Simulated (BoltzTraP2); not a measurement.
# ZnO: the thermopower peaks and the band gap

Zincite (ZnO), hexagonal, space group P6₃mc (No. 186), a = 3.249 Å and c = 5.206 Å. Bands from the unnamed code with PBE and spin–orbit coupling, interpolated and summed by BoltzTraP2 with a constant relaxation time.

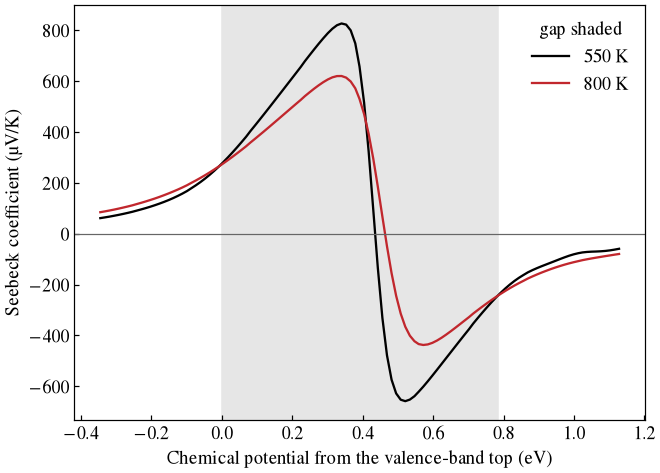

At 550 K S reaches 827 µV/K on the hole side of the gap and −658 µV/K on the electron side. It passes through zero at 0.44 eV, where the parts of holes and electrons cancel, close to the middle of the gap. The rule of Goldsmid and Sharp, E_g ≈ 2e|S|T at the largest |S|, gives 0.91 eV; the gap of these bands is 0.78 eV. The rule is rough where one side conducts better than the other, as here. PBE tends to make gaps too small, and the peaks with them.

Values given without a source come from calculations.

Measured cost of this study's runs, whether or not they are used above (PBE, spin-orbit, ZnO, 4 atoms), all on 4 threads of Arm Neoverse V2, shared host:

| program | run | k-mesh | cutoff | dense mesh | wall time |
| --- | --- | --- | --- | --- | --- |
| unnamed code | SCF | 9×9×6 | 420 eV | – | 8.4 s |
| unnamed code | SCF, dense-mesh levels and bands, from a saved state | 9×9×6 | 420 eV | 18×18×8 | 43 s |
| BoltzTraP2 | BoltzTraP2 interpolation and integration | – | – | 18×18×8 | 4.3 s |
